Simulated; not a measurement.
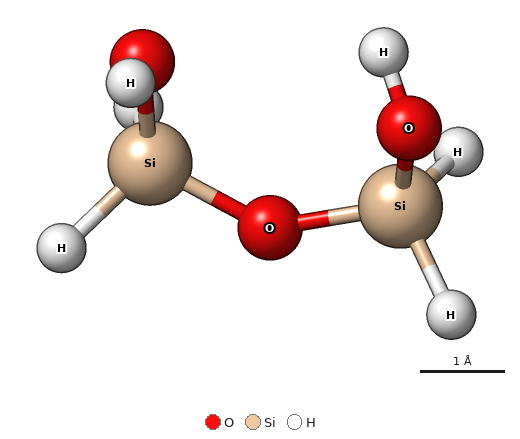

*The structure as given in the input (ball-and-stick view, seen at a tilt).*

Bond lengths as drawn: H–O 0.96 Å, H–Si 1.48 to 1.49 Å and O–Si 1.63 to 1.64 Å.

**Molecular dynamics, with input and output: Si$_{2}$H$_{6}$O$_{3}$ (part 1 of 2)**

System: Si$_{2}$H$_{6}$O$_{3}$.
Method: RKS PBE-d4/def2-SVP.

The geometry comes from this level: PBE0-D4/def2-TZVP.

Input file
```yaml
crystal:
  periodic: [false, false, false]
  atoms:
    - {symbol: O, position_ang: [-1.461216, -1.354436, -0.182202]}
    - {symbol: Si, position_ang: [-0.288168, -1.223524, 0.962983]}
    - {symbol: O, position_ang: [0.559450, 0.158765, 0.786752]}
    - {symbol: Si, position_ang: [1.000259, 1.237813, -0.361051]}
    - {symbol: O, position_ang: [-0.211267, 1.513776, -1.431061]}
    - {symbol: H, position_ang: [-2.243694, -0.811037, -0.075331]}
    - {symbol: H, position_ang: [0.595702, -2.388244, 0.744306]}
    - {symbol: H, position_ang: [-0.873871, -1.207545, 2.324657]}
    - {symbol: H, position_ang: [1.266235, 2.534353, 0.292099]}
    - {symbol: H, position_ang: [2.200940, 0.702952, -1.052755]}
    - {symbol: H, position_ang: [-0.479069, 0.780027, -1.987697]}
basis:
  gaussian: {orbitals: def2-SVP}
hamiltonian: {xc: {name: PBE}, dispersion: d4}
md: {timestep: 2 fs, n_steps: 20, ensemble: nvt_langevin, temperature: 300, initial_velocities: maxwell_boltzmann, friction: 0.01, seed: 353}
```

Run on 4 threads of Intel Xeon @ 2.50GHz, 15 GiB of memory available, shared host.

Launch command:
```bash
dft run in.yaml --threads 4 --pin off --events-out ev --progress --plain --max-ram 10444MiB
```

Output
```
Functional definition: PBE
  name "PBE"
  cite "Perdew, Burke & Ernzerhof, Phys. Rev. Lett. 77, 3865 (1996) doi:10.1103/PhysRevLett.77.3865"
  parent pbe
  parameter kappa = 0.804
  parameter beta = 0.06672455060314922
  exchange = pbe_x(kappa = kappa, mu = beta*pi^2/3)
  correlation = pbe_c(beta = beta)
1169 factors; their error is unknown
mean field evaluation 1: about -21960.2719 eV, gradient 8.8e1 eV
mean field evaluation 2: about -21912.7972 eV, gradient 1.8e2 eV
mean field evaluation 4: about -21973.6219 eV, gradient 2.7e0 eV
mean field evaluation 8: about -21973.5694 eV, gradient 1.2e-1 eV
mean field evaluation 16: about -21973.5694 eV, gradient 3.5e-5 eV
mean field -21973.56940612 eV, -807.5137814545 hartree, gradient 3.5e-5 eV, S^2 0.000000; 0 other end points of the search recorded, 0 dependent functions left out
the calculation of the forces begins
reference -21973.56944520 eV, -807.5137828909 hartree; 29, 29 occupied and 79, 79 virtual orbitals, 1169 factors
md step     0: t =     0.00 fs  T =   272.7 K  F+E_penalty+E_count = -21973.80962412 eV  E_kin = 0.387780 eV  (27 SCF iters)
these checks for a lower state are left out or cut short: starts, cluster_reference, orbital_swaps, neighbouring_geometries, increment
1169 factors; their error is unknown
mean field -21973.47746006 eV, -807.5104024991 hartree, gradient 1.0e-5 eV, S^2 0.000000; 0 other end points of the search recorded, 0 dependent functions left out
[... from here on the field's lines of each further geometry are left out, up to the last ...]
md step     1: t =     2.00 fs  T =   231.0 K  F+E_penalty+E_count = -21973.71783152 eV  E_kin = 0.328472 eV  (28 SCF iters, 5 dispersion substeps)
md step     2: t =     4.00 fs  T =   215.2 K  F+E_penalty+E_count = -21973.72904333 eV  E_kin = 0.305996 eV  (28 SCF iters, 5 dispersion substeps)
md step     3: t =     6.00 fs  T =   211.1 K  F+E_penalty+E_count = -21973.76076343 eV  E_kin = 0.300142 eV  (29 SCF iters, 5 dispersion substeps)
md step     4: t =     8.00 fs  T =   188.5 K  F+E_penalty+E_count = -21973.74258577 eV  E_kin = 0.267952 eV  (28 SCF iters, 5 dispersion substeps)
md step     5: t =    10.00 fs  T =   168.6 K  F+E_penalty+E_count = -21973.69350923 eV  E_kin = 0.239751 eV  (29 SCF iters, 5 dispersion substeps)
md step     6: t =    12.00 fs  T =   199.1 K  F+E_penalty+E_count = -21973.74172638 eV  E_kin = 0.283026 eV  (28 SCF iters, 5 dispersion substeps)
md step     7: t =    14.00 fs  T =   204.5 K  F+E_penalty+E_count = -21973.75357436 eV  E_kin = 0.290825 eV  (28 SCF iters, 5 dispersion substeps)
md step     8: t =    16.00 fs  T =   181.0 K  F+E_penalty+E_count = -21973.73440775 eV  E_kin = 0.257315 eV  (28 SCF iters, 5 dispersion substeps)
md step     9: t =    18.00 fs  T =   155.4 K  F+E_penalty+E_count = -21973.67900465 eV  E_kin = 0.220966 eV  (29 SCF iters, 5 dispersion substeps)
md step    10: t =    20.00 fs  T =   171.3 K  F+E_penalty+E_count = -21973.70679642 eV  E_kin = 0.243516 eV  (30 SCF iters, 5 dispersion substeps)
md step    11: t =    22.00 fs  T =   162.1 K  F+E_penalty+E_count = -21973.68014111 eV  E_kin = 0.230515 eV  (29 SCF iters, 5 dispersion substeps)
md step    12: t =    24.00 fs  T =   140.3 K  F+E_penalty+E_count = -21973.63229326 eV  E_kin = 0.199490 eV  (30 SCF iters, 5 dispersion substeps)
md step    13: t =    26.00 fs  T =   126.4 K  F+E_penalty+E_count = -21973.62362632 eV  E_kin = 0.179693 eV  (30 SCF iters, 5 dispersion substeps)
md step    14: t =    28.00 fs  T =   152.9 K  F+E_penalty+E_count = -21973.68366815 eV  E_kin = 0.217472 eV  (30 SCF iters, 5 dispersion substeps)
md step    15: t =    30.00 fs  T =   181.3 K  F+E_penalty+E_count = -21973.71427457 eV  E_kin = 0.257776 eV  (29 SCF iters, 5 dispersion substeps)
md step    16: t =    32.00 fs  T =   189.7 K  F+E_penalty+E_count = -21973.68579862 eV  E_kin = 0.269728 eV  (29 SCF iters, 5 dispersion substeps)
md step    17: t =    34.00 fs  T =   217.2 K  F+E_penalty+E_count = -21973.71217042 eV  E_kin = 0.308819 eV  (30 SCF iters, 5 dispersion substeps)
md step    18: t =    36.00 fs  T =   278.0 K  F+E_penalty+E_count = -21973.80957117 eV  E_kin = 0.395237 eV  (29 SCF iters, 5 dispersion substeps)
md step    19: t =    38.00 fs  T =   270.5 K  F+E_penalty+E_count = -21973.78787207 eV  E_kin = 0.384665 eV  (30 SCF iters, 5 dispersion substeps)
the calculation of the forces begins
reference -21973.48955815 eV, -807.5108470957 hartree; 29, 29 occupied and 79, 79 virtual orbitals, 1169 factors
1169 factors; their error is unknown
mean field evaluation 192: about -21973.4895 eV, gradient 3.1e-5 eV
mean field -21973.48951851 eV, -807.5108456392 hartree, gradient 1.2e-5 eV, S^2 0.000000; 1 other end points of the search recorded, 0 dependent functions left out
the calculation of the forces begins
reference -21973.48955815 eV, -807.5108470957 hartree; 29, 29 occupied and 79, 79 virtual orbitals, 1169 factors
md step    20: t =    40.00 fs  T =   226.9 K  F+E_penalty+E_count = -21973.73157817 eV  E_kin = 0.322569 eV  (28 SCF iters, 5 dispersion substeps)
```

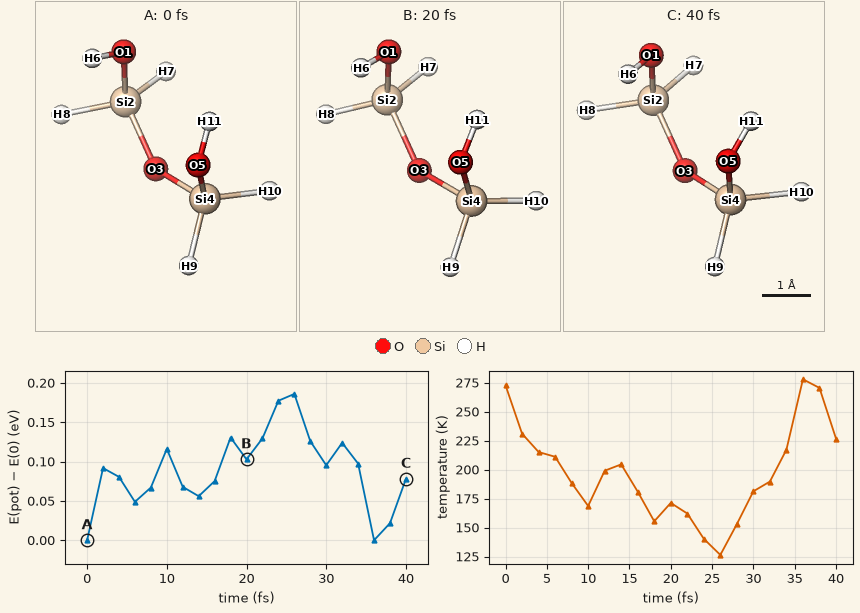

*Frames of the molecular dynamics (ball-and-stick, seen at a tilt) above the curves, on which the letters mark them.*

The trajectory kept here has 21 frames over 40 fs. The temperature starts at 273 K, ranges from 126 to 278 K and averages 192 K over the second half. The potential energy ends 0.078 eV above its first value. After an unweighted best fit of the last frame on the first, the root-mean-square displacement is 0.18 Å, and H6 has moved furthest (0.35 Å).

```
Total energy: -21973.73161780 eV, -807.5197426239 hartree
Atom 0 at    -1.542832    -1.158695    -0.101825 Å, force    -0.995702     0.546839    -0.513424 eV/Å
Atom 1 at    -0.292487    -1.235331     0.965248 Å, force     0.777896    -0.584551     1.485458 eV/Å
Atom 2 at     0.689508     0.126228     0.804518 Å, force    -0.396228    -0.244024     0.395087 eV/Å
Atom 3 at     0.965158     1.280473    -0.358887 Å, force     1.583970    -0.415666    -1.358942 eV/Å
Atom 4 at    -0.281331     1.530377    -1.430455 Å, force    -0.776310    -0.065970    -0.188083 eV/Å
Atom 5 at    -2.093187    -0.346369    -0.009594 Å, force     0.233714    -0.441841    -0.134053 eV/Å
Atom 6 at     0.476990    -2.501468     0.627352 Å, force    -0.161740     0.369712    -0.036399 eV/Å
Atom 7 at    -0.768352    -1.365688     2.461439 Å, force     0.317678     0.324570    -0.971508 eV/Å
Atom 8 at     1.292022     2.596353     0.258430 Å, force    -0.132509    -0.019359     0.170009 eV/Å
Atom 9 at     2.136267     0.765498    -1.288950 Å, force    -0.537385     0.314704     0.822836 eV/Å
Atom 10 at    -0.395191     0.842908    -2.120070 Å, force     0.086616     0.215587     0.329018 eV/Å
Dipole moment:    -0.195885     0.022953    -0.089324 e Å
```

Trajectory as extended XYZ (Å, eV, eV/Å), 21 frames, from step=0 to step=20
```
11
Properties=species:S:1:pos:R:3:forces:R:3 step=0 time_fs=0.0 energy=-21973.80962 temperature=272.7
O    -1.4612   -1.3544   -0.1822   -0.2041  -0.4799  -0.9014
Si   -0.2882   -1.2235    0.9630   -0.0055  -0.7689   0.6612
O     0.5595    0.1588    0.7868    0.3149   0.2621   0.7693
Si    1.0003    1.2378   -0.3611    0.8338   0.5143  -0.2335
O    -0.2113    1.5138   -1.4311   -0.6682   0.7358  -0.2984
H    -2.2437   -0.8110   -0.0753   -0.5658   0.4111   0.0855
H     0.5957   -2.3882    0.7443    0.1998  -0.2765  -0.0457
H    -0.8739   -1.2075    2.3247   -0.1157  -0.0141   0.3509
H     1.2662    2.5344    0.2921    0.0678   0.2945   0.1428
H     2.2009    0.7030   -1.0528    0.3340  -0.1190  -0.1457
H    -0.4791    0.7800   -1.9877   -0.1910  -0.5595  -0.3849
11
Properties=species:S:1:pos:R:3:forces:R:3 step=1 time_fs=2.0 energy=-21973.71783 temperature=231.0
O    -1.4560   -1.3419   -0.1754   -0.0180  -0.9065  -1.2333
Si   -0.2975   -1.2319    0.9671    0.8050  -0.2749   0.0988
O     0.5650    0.1562    0.7839    0.2261   0.0723   0.7621
Si    1.0100    1.2402   -0.3687   -0.0377   0.4584   0.1448
O    -0.2181    1.5149   -1.4213   -0.5751   0.9765  -0.1405
H    -2.2124   -0.7855   -0.0695   -1.2213   0.8731   0.1088
H     0.5571   -2.3959    0.7340    0.4463  -0.5044  -0.1098
H    -0.8480   -1.2653    2.2984   -0.4519   0.0941   1.1194
H     1.2353    2.5488    0.2566    0.1878   0.3975   0.2787
H     2.1744    0.7194   -1.0568    0.9175  -0.3577  -0.4430
H    -0.4993    0.8007   -1.9852   -0.2789  -0.8283  -0.5861
11
Properties=species:S:1:pos:R:3:forces:R:3 step=2 time_fs=4.0 energy=-21973.72904 temperature=215.2
O    -1.4517   -1.3322   -0.1703   -2.0320   0.3268  -1.2565
Si   -0.3050   -1.2400    0.9707    1.4277  -0.0974   0.2141
O     0.5719    0.1539    0.7808    0.1482  -0.1125   0.7681
Si    1.0194    1.2437   -0.3752   -0.1277   0.3981   0.2536
O    -0.2256    1.5180   -1.4092   -1.1350  -0.2757  -1.2410
H    -2.2241   -0.7311   -0.0575    0.4401  -0.3581  -0.1303
H     0.5369   -2.4189    0.7257    0.4136  -0.3884  -0.1187
H    -0.8344   -1.3181    2.3090   -0.4545   0.1819   1.1170
H     1.2168    2.5777    0.2327    0.2307   0.1708   0.2397
H     2.1848    0.7218   -1.0773    0.7893  -0.2818  -0.3375
H    -0.5305    0.7894   -2.0011    0.2997   0.4361   0.4914
11
Properties=species:S:1:pos:R:3:forces:R:3 step=3 time_fs=6.0 energy=-21973.76076 temperature=211.1
O    -1.4539   -1.3224   -0.1680   -2.4584   0.6473  -1.1983
Si   -0.3104   -1.2474    0.9739    1.6709  -0.3004   0.9651
O     0.5789    0.1531    0.7785    0.0557  -0.3099   0.7426
Si    1.0275    1.2482   -0.3812    0.2802   0.3160   0.0806
O    -0.2354    1.5212   -1.4004   -1.0747  -0.4630  -1.3286
H    -2.2186   -0.6956   -0.0482    0.7659  -0.6517  -0.2062
H     0.5293   -2.4594    0.7237    0.1615   0.0286  -0.0683
H    -0.8364   -1.3624    2.3631   -0.1261   0.3105   0.2123
H     1.2056    2.6106    0.2219    0.2445  -0.1983   0.1086
H     2.2273    0.7087   -1.1068    0.1022   0.0403   0.0661
H    -0.5441    0.7921   -1.9982    0.3782   0.5806   0.6261
11
Properties=species:S:1:pos:R:3:forces:R:3 step=4 time_fs=8.0 energy=-21973.74259 temperature=188.5
O    -1.4629   -1.3109   -0.1686   -1.1618  -0.2167  -1.1005
Si   -0.3138   -1.2544    0.9771    1.6784  -0.4974   1.4689
O     0.5860    0.1545    0.7793   -0.0472  -0.5109   0.6589
Si    1.0357    1.2519   -0.3877    0.3921   0.2841  -0.0901
O    -0.2488    1.5244   -1.3972   -0.3006   0.4618  -0.2862
H    -2.1886   -0.6869   -0.0429   -0.3788   0.2635  -0.0772
H     0.5241   -2.5004    0.7292   -0.0681   0.4139  -0.0309
H    -0.8416   -1.3922    2.4243    0.1478   0.4232  -0.6312
H     1.1943    2.6335    0.2147    0.2780  -0.4383   0.0169
H     2.2703    0.6953   -1.1289   -0.4344   0.2850   0.3463
H    -0.5368    0.8128   -1.9775   -0.1056  -0.4683  -0.2749
11
Properties=species:S:1:pos:R:3:forces:R:3 step=5 time_fs=10.0 energy=-21973.69351 temperature=168.6
O    -1.4746   -1.2991   -0.1712    0.0054  -0.9583  -0.8867
Si   -0.3150   -1.2619    0.9820    1.5396  -0.3527   1.4034
O     0.5931    0.1563    0.7826   -0.1076  -0.6443   0.5178
Si    1.0446    1.2561   -0.3945    0.0916   0.1165  -0.1428
O    -0.2629    1.5285   -1.3956   -0.0450   0.2215  -0.2348
H    -2.1726   -0.6765   -0.0342   -1.2311   1.0221   0.0644
H     0.5189   -2.5191    0.7342   -0.1362   0.5121  -0.0455
H    -0.8334   -1.4090    2.4603    0.2203   0.4671  -0.9698
H     1.1829    2.6375    0.2072    0.3274  -0.4046   0.0302
H     2.2946    0.7027   -1.1405   -0.6081   0.3406   0.4189
H    -0.5374    0.8093   -1.9801   -0.0563  -0.3199  -0.1553
11
Properties=species:S:1:pos:R:3:forces:R:3 step=6 time_fs=12.0 energy=-21973.74173 temperature=199.1
O    -1.4859   -1.2881   -0.1756   -1.0813   0.2694  -0.2584
Si   -0.3148   -1.2690    0.9902    1.2515   0.1180   0.8879
O     0.6003    0.1564    0.7868   -0.1083  -0.6753   0.3565
Si    1.0531    1.2608   -0.4005   -0.5620  -0.1324  -0.0480
O    -0.2770    1.5318   -1.3942   -0.0338  -0.5471  -0.6792
H    -2.1981   -0.6274   -0.0250    0.2658  -0.2584  -0.1746
H     0.5108   -2.5143    0.7315   -0.0595   0.3390  -0.0848
H    -0.8128   -1.4108    2.4654    0.1512   0.4402  -0.8721
H     1.1715    2.6280    0.1990    0.3723  -0.1610   0.1319
H     2.2958    0.7328   -1.1350   -0.4188   0.2157   0.2767
H    -0.5439    0.7984   -1.9991    0.2228   0.3917   0.4641
```

Time and hardware: the run behind this (11 atoms in its input) needed 23 s (wall time) on 4 threads of Intel Xeon Platinum 8259CL. The machine was shared with other jobs. The program was a development build.
